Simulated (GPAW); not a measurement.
# XANES of RbBr at the Br K edge

RbBr in the cubic space group Fm3̄m, with a = 6.854 Å. The nearest neighbours of the Br atom in question are six Rb at 3.43 Å. The Br K edge was computed with PBE in GPAW, from dipole transitions into the empty bands. One of the 8 atoms of the repeated cell carries a full core hole. The lines are broadened by a Gaussian of 2.52 eV full width that widens to 3.5 eV at 25 eV.

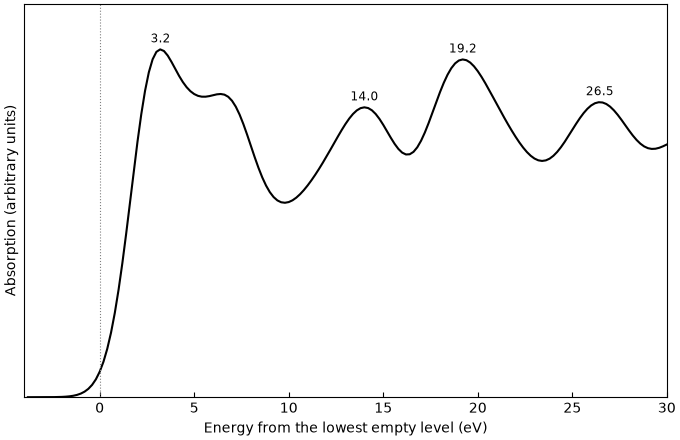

The curve maps the empty p states around the Br atom, as the electron comes from a 1s level. The highest maxima, equal to within 3 %, lie 3.2 and 19.2 eV above the lowest empty level, with others at 14.0 eV and 26.5 eV. Only 6.9 Å part a hole from its images, so a larger cell could change the shape somewhat.

Measured cost of the runs behind these results (GPAW, PBE, RbBr, cutoff 430 eV), all on 4 MPI ranks of Intel Xeon Platinum 8488C (Sapphire Rapids), shared host:

| run | atoms | k-mesh | spectrum's k-mesh | empty bands | core hole | wall time |
| --- | --- | --- | --- | --- | --- | --- |
| SCF | 2 | 6×6×6 | – | – | – | 4.8 s |
| core-level spectrum | 8 | 3×3×3 | 3×3×3 | 194 | FCH | 28 s |
